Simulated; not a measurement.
# TlBi2: elastic constants, part 3 of 3

The task, for TlBi2: find the equilibrium cell, relax to small forces and stress and compute the elastic constants.

DFT PBEsol, scalar-relativistic, plane waves, PAW.

## Step 5: Strained cells: the elastic tensor

The input, input.yaml:

```yaml
crystal:
  lattice:
    - [5.6537429078, 0.0, 0.0]
    - [-2.8268714539, 4.8962849846, 0.0]
    - [0.0, 0.0, 3.3207458298]
  atoms:
    - { symbol: Tl, position: [0.0, 0.0, 0.0] }
    - { symbol: Bi, position: [0.6666666667, 0.3333333333, 0.5] }
    - { symbol: Bi, position: [0.3333333333, 0.6666666667, 0.5] }
basis:
  ecutwfc: 420
kpoints:
  mp_grid: { grid: [9, 9, 12] }
hamiltonian:
  xc: pbesol
scf:
  occupations: { method: fermi_dirac, width: 0.15 }
output:
  forces: true
  stress: true
  eigenvalues: true
elastic:
  mode: relaxed_ion
  amplitude: 0.005
  stencil: two_point
```

Started as:

```console
$ dft run input.yaml --threads 2 --pin off --max-ram 5120MiB --backend cpu --events-out ev --progress --plain --runs-dir out
```

Output:

```text
Warning: RAYON_NUM_THREADS=2 ignored (pool sized by the plan → 2); use --threads N
band count auto-derived: 28 (N_el = 43.0; filled up to band 22; 26 by the electrons, moments and atoms)
Engine: dft, aarch64-unknown-linux-gnu
Pseudopotentials: kind: paw
Pseudopotential: Tl, paw, valence charge 13, recommended cutoff 420 eV (normal), Tl.paw
Pseudopotential: Bi, paw, valence charge 15, recommended cutoff 420 eV (normal), Bi.paw
Functional definition: PBEsol
  exchange = pbesol_x
  correlation = pbesol_c
Crystal: 3 atoms, lattice volume = 91.926 Å³
Basis set: ecut = 420 eV, 1799 PW (Γ), exchange–correlation on 80×80×48 points (8 copies of the dense FFT grid, shifted against one another)
Bands: 28, of which v1, the nominal top of the filled ones, is band 22 counted from 1 (21 counted from 0)
Symmetry: 24 space group operations
Space group: P6/mmm (ITA 191), of the structure as read, at distance tolerance 4.5e-5 Å
k-points: 84 of 972
Non-local potential: Tl, projectors of the file, l = 0: 2, l = 1: 2, l = 2: 2, l = 3: 1
Non-local potential: Bi, projectors of the file, l = 0: 2, l = 1: 2, l = 2: 2, l = 3: 2
PAW form: soft (Blöchl's): semilocal exchange-correlation on the pseudo side does not see the compensation charge
PAW frozen core: Tl, regenerated for the run's functional, and the local potential with it (the file was generated under x = pbe(κ = 0.804, μ = 0.2195149727645171), c = pbe(β = 0.06672455060314922))
PAW frozen core: Bi, regenerated for the run's functional, and the local potential with it (the file was generated under x = pbe(κ = 0.804, μ = 0.2195149727645171), c = pbe(β = 0.06672455060314922))
PAW one-centre angular grid: Tl, 590 points (default); XC on 64 Gauss nodes
PAW one-centre angular grid: Bi, 590 points (default); XC on 64 Gauss nodes
Initial density: superposition of atomic densities (neutral atoms: chi_scale 0, normalization atom), corrected by the library's trained network
Initial wavefunctions: pseudopotential atomic-orbital guess
Functional: x = pbesol(κ = 0.804, μ = 0.12345679012345678), c = pbesol(β = 0.046)
SCF iter   1: F=—  HF=-35779.826967 eV  |F-HF|=—  |Δ(HF+E_count)|=         —  Δρ=1.99e-3  dr2=4.06e-3  ethr=1.77e-3  ⟨swp⟩=7.5  Hψ=11320  notcnv=0
preconditioner: auto → Kerker (q_TF=auto, 2.404 Å⁻¹)  [metal: Δε(μ)=0.069 eV  Ē_g=18.503 eV  σ=0.150 eV  W_gap=0.11  n_scr=26 (ndim 8)  ℏωp=25.4 eV  f_vac=0.000  D(μ)=1.41/eV (n_scr^D=6)]
SCF iter   2: F=—  HF=-35779.824071 eV  |F-HF|=—  |Δ(HF+E_count)|=   2.90e-3  Δρ=1.04e-3  dr2=1.11e-3  ethr=9.45e-6  ⟨swp⟩=2.4  Hψ=4665  notcnv=0
SCF iter   3: F=—  HF=-35779.823774 eV  |F-HF|=—  |Δ(HF+E_count)|=   2.97e-4  Δρ=2.76e-4  dr2=6.24e-5  ethr=2.57e-6  ⟨swp⟩=2.0  Hψ=4146  notcnv=0
SCF iter   4: F=—  HF=-35779.823766 eV  |F-HF|=—  |Δ(HF+E_count)|=   8.07e-6  Δρ=1.28e-4  dr2=1.78e-5  ethr=1.45e-7  ⟨swp⟩=2.6  Hψ=4289  notcnv=0
SCF iter   5: F=—  HF=-35779.823776 eV  |F-HF|=—  |Δ(HF+E_count)|=   9.84e-6  Δρ=2.54e-5  dr2=9.35e-7  ethr=4.14e-8  ⟨swp⟩=2.5  Hψ=3329  notcnv=0
SCF iter   6: F=—  HF=-35779.823785 eV  |F-HF|=—  |Δ(HF+E_count)|=   9.28e-6  Δρ=3.82e-6  dr2=2.77e-8  ethr=2.17e-9  ⟨swp⟩=2.2  Hψ=4249  notcnv=0
SCF iter   7: F=—  HF=-35779.823785 eV  |F-HF|=—  |Δ(HF+E_count)|=   5.83e-9  Δρ=6.27e-7  dr2=8.27e-10  ethr=6.45e-11  ⟨swp⟩=2.3  Hψ=2987  notcnv=0
SCF iter   8: F=—  HF=-35779.823785 eV  |F-HF|=—  |Δ(HF+E_count)|=  8.00e-11  Δρ=2.43e-7  dr2=7.38e-11  ethr=1.92e-12  ⟨swp⟩=2.9  Hψ=4152  notcnv=0
SCF iter   9: F=—  HF=-35779.823785 eV  |F-HF|=—  |Δ(HF+E_count)|=  7.28e-12  Δρ=3.96e-8  dr2=1.77e-12  ethr=1.72e-13 (applied; sched 1.00e-12)  ⟨swp⟩=3.0  Hψ=4351  notcnv=0  defer=1
SCF iter  10: F=-35779.823785 eV  HF=-35779.823785 eV  |F-HF|=7.28e-12  |Δ(HF+E_count)|=  1.46e-11  Δρ=8.07e-9  dr2=9.20e-14  ethr=1.00e-12  ⟨swp⟩=3.8  Hψ=10358  notcnv=0
SCF 1 converged in 10 iterations: F = -35779.823785 eV  dr2 = 9.20e-14
Crystal: 3 atoms, lattice volume = 91.466 Å³
Symmetry: 8 space group operations
k-points: 175 of 972
Initial density: handed on by an earlier stage of this run
Initial wavefunctions: pseudopotential atomic-orbital guess (no wavefunctions were taken with the density)
iter 1 solved again at ethr=9.04e-5 eV; its pass at ethr=3.10e-3 eV (dr2=3.89e-2 eV) is discarded
SCF iter   1: F=—  HF=-35779.843100 eV  |F-HF|=—  |Δ(HF+E_count)|=         —  Δρ=7.29e-3  dr2=4.06e-2  ethr=9.04e-5  ⟨swp⟩=1.1  Hψ=30131  notcnv=0
preconditioner: auto → Kerker (q_TF=auto, 2.406 Å⁻¹)  [metal: Δε(μ)=0.006 eV  Ē_g=18.431 eV  σ=0.150 eV  W_gap=0.01  n_scr=26 (ndim 8)  ℏωp=25.5 eV  f_vac=0.000  D(μ)=1.40/eV (n_scr^D=6)]
SCF iter   2: F=—  HF=-35779.828139 eV  |F-HF|=—  |Δ(HF+E_count)|=   1.50e-2  Δρ=3.46e-3  dr2=1.05e-2  ethr=9.04e-5  ⟨swp⟩=2.0  Hψ=8367  notcnv=0
SCF iter   3: F=—  HF=-35779.823380 eV  |F-HF|=—  |Δ(HF+E_count)|=   4.76e-3  Δρ=6.02e-4  dr2=4.74e-4  ethr=2.45e-5  ⟨swp⟩=2.1  Hψ=8133  notcnv=0
SCF iter   4: F=—  HF=-35779.823240 eV  |F-HF|=—  |Δ(HF+E_count)|=   1.40e-4  Δρ=1.34e-4  dr2=1.81e-5  ethr=1.10e-6  ⟨swp⟩=3.0  Hψ=8918  notcnv=0
SCF iter   5: F=—  HF=-35779.823246 eV  |F-HF|=—  |Δ(HF+E_count)|=   6.87e-6  Δρ=2.98e-5  dr2=7.74e-7  ethr=4.21e-8  ⟨swp⟩=2.3  Hψ=6195  notcnv=0
SCF iter   6: F=—  HF=-35779.823247 eV  |F-HF|=—  |Δ(HF+E_count)|=   2.79e-7  Δρ=5.59e-6  dr2=3.12e-8  ethr=1.80e-9  ⟨swp⟩=2.3  Hψ=8857  notcnv=0
SCF iter   7: F=—  HF=-35779.823247 eV  |F-HF|=—  |Δ(HF+E_count)|=   1.40e-9  Δρ=1.23e-6  dr2=1.95e-9  ethr=7.25e-11  ⟨swp⟩=2.0  Hψ=8429  notcnv=0
SCF iter   8: F=—  HF=-35779.823247 eV  |F-HF|=—  |Δ(HF+E_count)|=  2.84e-10  Δρ=4.13e-7  dr2=1.74e-10  ethr=4.54e-12  ⟨swp⟩=2.0  Hψ=6753  notcnv=0
SCF iter   9: F=—  HF=-35779.823247 eV  |F-HF|=—  |Δ(HF+E_count)|=  2.91e-11  Δρ=9.39e-8  dr2=1.10e-11  ethr=4.04e-13 (applied; sched 1.00e-12)  ⟨swp⟩=2.0  Hψ=6764  notcnv=0
SCF iter  10: F=—  HF=-35779.823247 eV  |F-HF|=—  |Δ(HF+E_count)|=  7.28e-12  Δρ=2.39e-8  dr2=6.31e-13  ethr=2.56e-14 (applied; sched 1.00e-12)  ⟨swp⟩=2.1  Hψ=5984  notcnv=0
SCF iter  11: F=-35779.823247 eV  HF=-35779.823247 eV  |F-HF|=7.28e-12  |Δ(HF+E_count)|=  7.28e-12  Δρ=4.81e-9  dr2=3.19e-14  ethr=1.00e-12  ⟨swp⟩=5.0  Hψ=18603  notcnv=0
SCF 2 converged in 11 iterations: F = -35779.823247 eV  dr2 = 3.19e-14
relax step   1: F+E_penalty+E_count = -35779.82324678 eV  Δ(F+E_penalty+E_count) = +0.000e0 eV  max|allowed force component| = 1.123e-2 eV/Å  Δτ_max = 0.0000 Å  (11 SCF iters, accepted)
Initial wavefunctions: those handed on with the density
iter 1 solved again at ethr=8.00e-9 eV; its pass at ethr=3.10e-3 eV (dr2=3.44e-6 eV) is discarded
SCF iter   1: F=—  HF=-35779.823272 eV  |F-HF|=—  |Δ(HF+E_count)|=         —  Δρ=6.49e-5  dr2=3.78e-6  ethr=8.00e-9  ⟨swp⟩=3.0  Hψ=23001  notcnv=0  defer=4
preconditioner: auto → Kerker (q_TF=auto, 2.406 Å⁻¹)  [metal: Δε(μ)=0.005 eV  Ē_g=18.549 eV  σ=0.150 eV  W_gap=0.01  n_scr=26 (ndim 8)  ℏωp=25.5 eV  f_vac=0.000  D(μ)=1.41/eV (n_scr^D=6)]
SCF iter   2: F=—  HF=-35779.823272 eV  |F-HF|=—  |Δ(HF+E_count)|=   4.11e-7  Δρ=3.62e-5  dr2=1.08e-6  ethr=8.00e-9  ⟨swp⟩=2.0  Hψ=8256  notcnv=0  defer=4
SCF iter   3: F=—  HF=-35779.823272 eV  |F-HF|=—  |Δ(HF+E_count)|=   2.05e-7  Δρ=6.58e-6  dr2=4.20e-8  ethr=2.52e-9  ⟨swp⟩=2.0  Hψ=7049  notcnv=0  defer=4
SCF iter   4: F=—  HF=-35779.823272 eV  |F-HF|=—  |Δ(HF+E_count)|=   4.31e-9  Δρ=1.41e-6  dr2=4.49e-9  ethr=9.77e-11  ⟨swp⟩=2.0  Hψ=6344  notcnv=0  defer=4
SCF iter   5: F=—  HF=-35779.823272 eV  |F-HF|=—  |Δ(HF+E_count)|=  8.22e-10  Δρ=4.57e-7  dr2=3.27e-10  ethr=1.04e-11  ⟨swp⟩=3.0  Hψ=8899  notcnv=0  defer=4
SCF iter   6: F=—  HF=-35779.823272 eV  |F-HF|=—  |Δ(HF+E_count)|=  9.46e-11  Δρ=1.24e-7  dr2=2.72e-11  ethr=7.60e-13 (applied; sched 1.00e-12)  ⟨swp⟩=3.0  Hψ=9037  notcnv=0  defer=4
SCF iter   7: F=—  HF=-35779.823272 eV  |F-HF|=—  |Δ(HF+E_count)|=  7.28e-12  Δρ=3.04e-8  dr2=9.98e-13  ethr=6.32e-14 (applied; sched 1.00e-12)  ⟨swp⟩=2.1  Hψ=8498  notcnv=0  defer=7
SCF iter   8: F=-35779.823272 eV  HF=-35779.823272 eV  |F-HF|=0.00e0  |Δ(HF+E_count)|=    0.00e0  Δρ=7.01e-9  dr2=8.52e-14  ethr=1.00e-12  ⟨swp⟩=5.0  Hψ=18521  notcnv=0
SCF 3 converged in 8 iterations: F = -35779.823272 eV  dr2 = 8.52e-14
relax step   2: F+E_penalty+E_count = -35779.82327209 eV  Δ(F+E_penalty+E_count) = -2.531e-5 eV  max|allowed force component| = 1.151e-3 eV/Å  Δτ_max = 0.0025 Å  (8 SCF iters, accepted)
SCF iter   1: F=—  HF=-35779.823271 eV  |F-HF|=—  |Δ(HF+E_count)|=         —  Δρ=6.00e-6  dr2=3.24e-8  ethr=7.59e-10  ⟨swp⟩=8.1  Hψ=23535  notcnv=0  defer=2
SCF iter   2: F=—  HF=-35779.823272 eV  |F-HF|=—  |Δ(HF+E_count)|=   1.17e-6  Δρ=3.38e-6  dr2=9.39e-9  ethr=7.54e-11  ⟨swp⟩=2.3  Hψ=10235  notcnv=0  defer=2
SCF iter   3: F=—  HF=-35779.823272 eV  |F-HF|=—  |Δ(HF+E_count)|=   1.80e-9  Δρ=6.11e-7  dr2=3.59e-10  ethr=2.18e-11  ⟨swp⟩=2.0  Hψ=6993  notcnv=0  defer=2
SCF iter   4: F=—  HF=-35779.823272 eV  |F-HF|=—  |Δ(HF+E_count)|=  2.91e-11  Δρ=1.32e-7  dr2=3.72e-11  ethr=8.36e-13 (applied; sched 1.00e-12)  ⟨swp⟩=2.0  Hψ=6287  notcnv=0  defer=4
SCF iter   5: F=—  HF=-35779.823272 eV  |F-HF|=—  |Δ(HF+E_count)|=  7.28e-12  Δρ=4.03e-8  dr2=3.10e-12  ethr=8.65e-14 (applied; sched 1.00e-12)  ⟨swp⟩=2.8  Hψ=8549  notcnv=0  defer=5
SCF iter   6: F=—  HF=-35779.823272 eV  |F-HF|=—  |Δ(HF+E_count)|=  7.28e-12  Δρ=1.06e-8  dr2=2.14e-13  ethr=7.21e-15 (applied; sched 1.00e-12)  ⟨swp⟩=2.1  Hψ=6186  notcnv=0  defer=9
SCF iter   7: F=-35779.823272 eV  HF=-35779.823272 eV  |F-HF|=7.28e-12  |Δ(HF+E_count)|=    0.00e0  Δρ=3.41e-9  dr2=1.78e-14  ethr=1.00e-12  ⟨swp⟩=5.0  Hψ=16023  notcnv=0
SCF 4 converged in 7 iterations: F = -35779.823272 eV  dr2 = 1.78e-14
relax step   3: F+E_penalty+E_count = -35779.82327235 eV  Δ(F+E_penalty+E_count) = -2.670e-7 eV  max|allowed force component| = 4.682e-6 eV/Å  Δτ_max = 0.0002 Å  (7 SCF iters, accepted)
[... 22 lines left out ...]
relax step   1: F+E_penalty+E_count = -35779.82326167 eV  Δ(F+E_penalty+E_count) = +0.000e0 eV  max|allowed force component| = 1.033e-2 eV/Å  Δτ_max = 0.0000 Å  (11 SCF iters, accepted)
[... 11 lines left out ...]
relax step   2: F+E_penalty+E_count = -35779.82328438 eV  Δ(F+E_penalty+E_count) = -2.271e-5 eV  max|allowed force component| = 5.926e-4 eV/Å  Δτ_max = 0.0021 Å  (8 SCF iters, accepted)
[... 8 lines left out ...]
relax step   3: F+E_penalty+E_count = -35779.82328446 eV  Δ(F+E_penalty+E_count) = -7.537e-8 eV  max|allowed force component| = 2.454e-6 eV/Å  Δτ_max = 0.0001 Å  (6 SCF iters, accepted)
[... 43 lines left out ...]
relax step   1: F+E_penalty+E_count = -35779.82371240 eV  Δ(F+E_penalty+E_count) = +0.000e0 eV  max|allowed force component| = 6.997e-5 eV/Å  Δτ_max = 0.0000 Å  (9 SCF iters, accepted)
[... 8 lines left out ...]
relax step   2: F+E_penalty+E_count = -35779.82371240 eV  Δ(F+E_penalty+E_count) = -1.011e-9 eV  max|allowed force component| = 5.140e-6 eV/Å  Δτ_max = 0.0000 Å  (5 SCF iters, accepted)
[... 17 lines left out ...]
relax step   1: F+E_penalty+E_count = -35779.82371240 eV  Δ(F+E_penalty+E_count) = +0.000e0 eV  max|allowed force component| = 6.997e-5 eV/Å  Δτ_max = 0.0000 Å  (9 SCF iters, accepted)
iter 1 solved again at ethr=1.00e-12 eV; its pass at ethr=3.10e-3 eV (dr2=1.79e-10 eV) is discarded
SCF iter   1: F=—  HF=-35779.823711 eV  |F-HF|=—  |Δ(HF+E_count)|=         —  Δρ=4.29e-7  dr2=1.50e-10  ethr=1.00e-12  ⟨swp⟩=4.0  Hψ=44947  notcnv=0
SCF iter   2: F=—  HF=-35779.823712 eV  |F-HF|=—  |Δ(HF+E_count)|=   9.08e-7  Δρ=2.34e-7  dr2=4.28e-11  ethr=3.49e-13 (applied; sched 1.00e-12)  ⟨swp⟩=2.1  Hψ=13936  notcnv=0
SCF iter   3: F=—  HF=-35779.823712 eV  |F-HF|=—  |Δ(HF+E_count)|=    0.00e0  Δρ=6.60e-8  dr2=2.41e-12  ethr=9.96e-14 (applied; sched 1.00e-12)  ⟨swp⟩=2.0  Hψ=11784  notcnv=0
SCF iter   4: F=—  HF=-35779.823712 eV  |F-HF|=—  |Δ(HF+E_count)|=  1.46e-11  Δρ=2.61e-8  dr2=5.81e-13  ethr=5.60e-15 (applied; sched 1.00e-12)  ⟨swp⟩=1.7  Hψ=9215  notcnv=0
SCF iter   5: F=-35779.823712 eV  HF=-35779.823712 eV  |F-HF|=1.46e-11  |Δ(HF+E_count)|=  7.28e-12  Δρ=4.39e-9  dr2=3.92e-14  ethr=1.00e-12  ⟨swp⟩=3.1  Hψ=30563  notcnv=0
SCF 16 converged in 5 iterations: F = -35779.823712 eV  dr2 = 3.92e-14
relax step   2: F+E_penalty+E_count = -35779.82371240 eV  Δ(F+E_penalty+E_count) = -1.033e-9 eV  max|allowed force component| = 5.140e-6 eV/Å  Δτ_max = 0.0000 Å  (5 SCF iters, accepted)
iter 1 solved again at ethr=1.00e-12 eV; its pass at ethr=3.10e-3 eV (dr2=2.82e-12 eV) is discarded
SCF iter   1: F=—  HF=-35779.823711 eV  |F-HF|=—  |Δ(HF+E_count)|=         —  Δρ=1.41e-7  dr2=3.13e-12  ethr=1.00e-12  ⟨swp⟩=3.0  Hψ=40380  notcnv=0
SCF iter   2: F=—  HF=-35779.823712 eV  |F-HF|=—  |Δ(HF+E_count)|=   9.08e-7  Δρ=6.43e-8  dr2=5.72e-13  ethr=7.29e-15 (applied; sched 1.00e-12)  ⟨swp⟩=4.0  Hψ=21811  notcnv=0
SCF iter   3: F=—  HF=-35779.823712 eV  |F-HF|=—  |Δ(HF+E_count)|=  2.18e-11  Δρ=4.42e-8  dr2=2.82e-13  ethr=1.33e-15 (applied; sched 1.00e-12)  ⟨swp⟩=1.0  Hψ=7700  notcnv=0
SCF iter   4: F=-35779.823712 eV  HF=-35779.823712 eV  |F-HF|=2.18e-11  |Δ(HF+E_count)|=  2.18e-11  Δρ=1.27e-8  dr2=3.14e-14  ethr=1.00e-12  ⟨swp⟩=3.1  Hψ=26944  notcnv=0
SCF 17 converged in 4 iterations: F = -35779.823712 eV  dr2 = 3.14e-14
SCF converged after 10 iterations
Free energy (F): -35779.823785 eV
Harris-Foulkes:  -35779.823785 eV  (|F-HF|=7.28e-12)
Internal energy: -35779.718448 eV  (E = F + TS)
E sigma→0 (E₀):  -35779.771117 eV
Entropy (-TS):   -0.105338 eV (-35.113 meV/atom)
Fermi energy:    10.998805 eV
--- Per-component energies (eV) ---
  E_band       = -168.308823
  E_kinetic    = 938.733147
  E_local      = -3728.846129  (includes V_loc(G=0)·N_el)
  E_nonlocal   = 1442.531171
  E_hartree    = 1228.627239
  E_xc         = -530.099921
  E_vxc        = -431.395138  (∫ρ·V_xc dr)
  E_paw        = -31035.480122  (= ΣΔE_a)
  E_vpaw       = -846.585467  (= ΣTr[D̂ρ^β])
  E_aug_tail   = -0.000882  (compensation charges beyond the density's cutoff)
  E_ewald      = -4095.400722
  E_core_change = 0.217769  (= ΣΔE_core)
  E_smearing   = -0.105338  (= −TS)
  E_closure    = 0.000000  (closes the sum)
  Σ components = -35779.823785   (vs F -35779.823785, Δ=0.00e0)
--- Forces (eV/Å), atoms counted from 1 ---
  atom   1  Tl     0.00000000     0.00000000     0.00000000
  atom   2  Bi    -0.00000000    -0.00000000    -0.00000000
  atom   3  Bi     0.00000000     0.00000000     0.00000000
  max |Σ_I F_I| component: 3.70e-17 eV/Å
--- Stress (GPa, compression-positive) ---
        0.000089       0.000000      -0.000000
        0.000000       0.000089       0.000000
       -0.000000       0.000000      -0.003371
  P = ⅓ Tr σ = -0.0011 GPa (-0.011 kbar)
--- Band table (eV; the first three rows and the last of 84) ---
  k-point 0: bands = ["-11.9877", "-11.8806", "-11.8704", "-11.8704", "-11.7931", "-11.7931", "-11.7799", "-11.7799", "-11.7379", "-11.7379", "-2.0541", "-0.7539", "-0.4215", "-0.4215", "-0.2441", "-0.2441", "1.0567", "4.9387", "7.7295", "7.7295", "8.9939", "8.9939", "13.5163", "16.8137", "17.7302", "17.7302", "17.8591", "20.2909"]
  k-point 1: bands = ["-11.9725", "-11.8698", "-11.8698", "-11.8640", "-11.7987", "-11.7987", "-11.7794", "-11.7794", "-11.7426", "-11.7426", "-1.9701", "-0.7082", "-0.4170", "-0.4170", "-0.2648", "-0.2648", "1.1346", "4.9962", "7.8084", "7.8084", "9.1117", "9.1117", "12.5644", "15.8643", "17.6883", "17.6883", "18.9093", "19.2141"]
  k-point 2: bands = ["-11.9309", "-11.8684", "-11.8684", "-11.8187", "-11.8143", "-11.8143", "-11.7782", "-11.7782", "-11.7555", "-11.7555", "-1.7233", "-0.5832", "-0.4048", "-0.4048", "-0.3205", "-0.3205", "1.3636", "5.1566", "8.0368", "8.0368", "9.4590", "9.4590", "10.9025", "14.0478", "17.0642", "17.3753", "17.3753", "19.0954"]
  k-point 83: bands = ["-11.9289", "-11.8867", "-11.8465", "-11.8465", "-11.8437", "-11.8437", "-11.8005", "-11.7011", "-11.6650", "-11.6650", "-0.6303", "-0.6303", "-0.3597", "-0.3597", "-0.1011", "1.1662", "1.1662", "6.3173", "7.1737", "7.1737", "7.2505", "11.6441", "11.6441", "12.3038", "14.2372", "14.2372", "15.8880", "16.0368"]
--- Elastic constants: 3 strain directions × 2 members + reference (group order 24) ---
  dense FFT box of the reference and of every strained cell: 40×40×24
  strains applied: 11, 33, 23; error gains: componentwise 1.00 (the most a stress slope's error grows in a printed constant), spectral 1.41 (1 for all six strains in a standard setting)
  C = ∂σ_k/∂η_j (tension-positive GPa; Voigt order 11 22 33 23 13 12):
        70.767     47.005     27.225      0.000     -0.000     -0.000
        47.005     70.767     27.225      0.000     -0.000     -0.000
        27.259     27.259     85.520     -0.000     -0.000     -0.000
        -0.000      0.000      0.000     10.348      0.000      0.000
        -0.000      0.000     -0.000      0.000     10.348     -0.000
         0.000     -0.000      0.000      0.000      0.000     11.881
  reference stress σ⁰ (GPa):     -0.000     -0.000      0.003     -0.000      0.000     -0.000
  C* (energy form; C + prestress term) asymmetry max|C*_kj − C*_jk| = 3.695e-2 GPa — a small one proves nothing (zero by symmetry where the batch's group is 432, −43m or m−3m); a large one is finite-difference/SCF noise where every solve meets its electron count
  moduli (Voigt/Reuss/Hill, GPa): K = 47.78/47.75/47.77   G = 14.89/12.66/13.77   E = 37.69   ν = 0.368
  mechanically stable: yes (min eigenvalue of sym C = 10.35 GPa)
  the stresses are not corrected for the forces that the relaxations left standing (`elastic.f_tol`)
  strain η (Voigt 11):  stress-route row diagonal C_11 = 70.77 GPa, energy-path curvature d²(F+E_count+ΔE)/dδ²/Ω₀ = 70.78 GPa
         δ    σ_11 (GPa)             F (eV)   n_scf  n_hpsi   n_pw
    -5.000e-3      -0.3585      -35779.8232724       4   64408   1812   relax 3 steps, max|allowed force component| 4.68e-6 eV/Å
     5.000e-3       0.3492      -35779.8232845       4   78284   1826   relax 3 steps, max|allowed force component| 2.45e-6 eV/Å
  strain η (Voigt 33):  stress-route row diagonal C_33 = 85.52 GPa, energy-path curvature d²(F+E_count+ΔE)/dδ²/Ω₀ = 85.48 GPa
         δ    σ_33 (GPa)             F (eV)   n_scf  n_hpsi   n_pw
    -5.000e-3      -0.4376      -35779.8231708       9   45592   1805   relax 0 steps, max|allowed force component| 2.96e-16 eV/Å
     5.000e-3       0.4176      -35779.8231771       6   34955   1823   relax 0 steps, max|allowed force component| 1.48e-16 eV/Å
  strain η (Voigt 23):  stress-route row diagonal C_44 = 10.35 GPa, energy-path curvature d²(F+E_count+ΔE)/dδ²/Ω₀ = 10.35 GPa
         δ    σ_23 (GPa)             F (eV)   n_scf  n_hpsi   n_pw
    -5.000e-3      -0.0517      -35779.8237124       4  102308   1815   relax 2 steps, max|allowed force component| 5.14e-6 eV/Å
     5.000e-3       0.0517      -35779.8237124       4  102309   1815   relax 2 steps, max|allowed force component| 5.14e-6 eV/Å
```

It took 3.8 min on 2 threads of Arm Neoverse V1, shared host; peak memory 0.83 GiB.

Derived from the tensor and the density, 11.242 g/cm³, with v_l = √((B+4G/3)/ρ), v_t = √(G/ρ), v_m = [(2/v_t³+1/v_l³)/3]^(−1/3) and Θ = (ħ/k_B)·v_m·(6π²n/V)^(1/3):

| quantity | value |
| --- | --- |
| bulk modulus B | 47.8 GPa |
| shear modulus G | 13.8 GPa |
| B/G | 3.47 |
| universal anisotropy index | 0.88 |
| sound speeds v_l, v_t | 2425, 1107 m/s |
| Debye temperature Θ | 119 K |

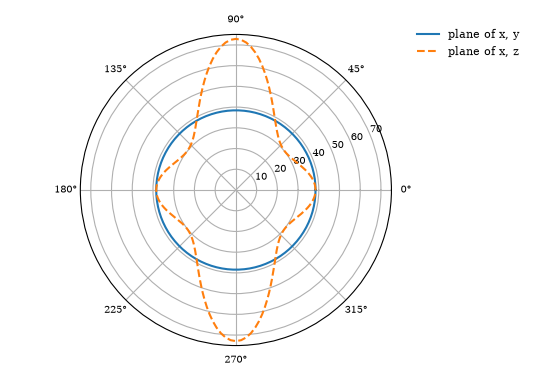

Young's modulus (GPa, as the radius) by direction in planes through the Cartesian axes; the angle runs from the first direction named to the second, and planes that repeat another are left out.

## Step 6: Results

What follows sums up all 3 parts. Changes of volume or cell count from the first structure of part 1.

| quantity | value |
| --- | --- |
| relaxed cell | a = 5.654 Å, b = 5.654 Å, c = 3.321 Å, α = 90.00°, β = 90.00°, γ = 120.00° |
| space group (0.01 Å) | P6/mmm (No. 191) |
| volume | 30.64 Å³/atom |
| formation energy (elements from runs with the same settings, not shown) | -0.03 eV/atom |
| C11, C12, C44 (relaxed-ion) | 71, 47, 10 GPa |
| C33, C13, C66 (relaxed-ion) | 86, 27, 12 GPa |
| B, G, E (Hill) (relaxed-ion) | 48, 14, 38 GPa |
| Poisson ratio (relaxed-ion) | 0.37 |
| Debye temperature | 119 K |

The relaxed volume is 4.0 % smaller than at the start. Measured lattice constant a of TlBi2: 5.68 Å (powder; “Superconductivity in TlBi2 with a large Kadowaki-Woods ratio”, 2022, arxiv:2204.04863). This calculation gives 5.654 Å (-0.5 %). A measured lattice constant c of TlBi2 is 3.37 Å (powder; “Superconductivity in TlBi2 with a large Kadowaki-Woods ratio”, 2022, arxiv:2204.04863); the calculated 3.321 Å misses it by -1.5 %. That is the cell relaxed with PBEsol, without thermal expansion or zero-point motion. The tensor is positive definite (least eigenvalue 10 GPa), so the crystal resists every homogeneous strain. B/G = 3.47 lies over 1.75, which by Pugh's rule of thumb suggests ductile behaviour; Young's modulus ranges from about 30 to 73 GPa with direction. Measured Debye temperature of TlBi2: 104 K (ceramic; “Superconductivity in TlBi2 with a large Kadowaki-Woods ratio”, 2022, arxiv:2204.04863). This calculation gives 119 K (+14.1 %). Spin-orbit coupling is left out for Bi, Tl.
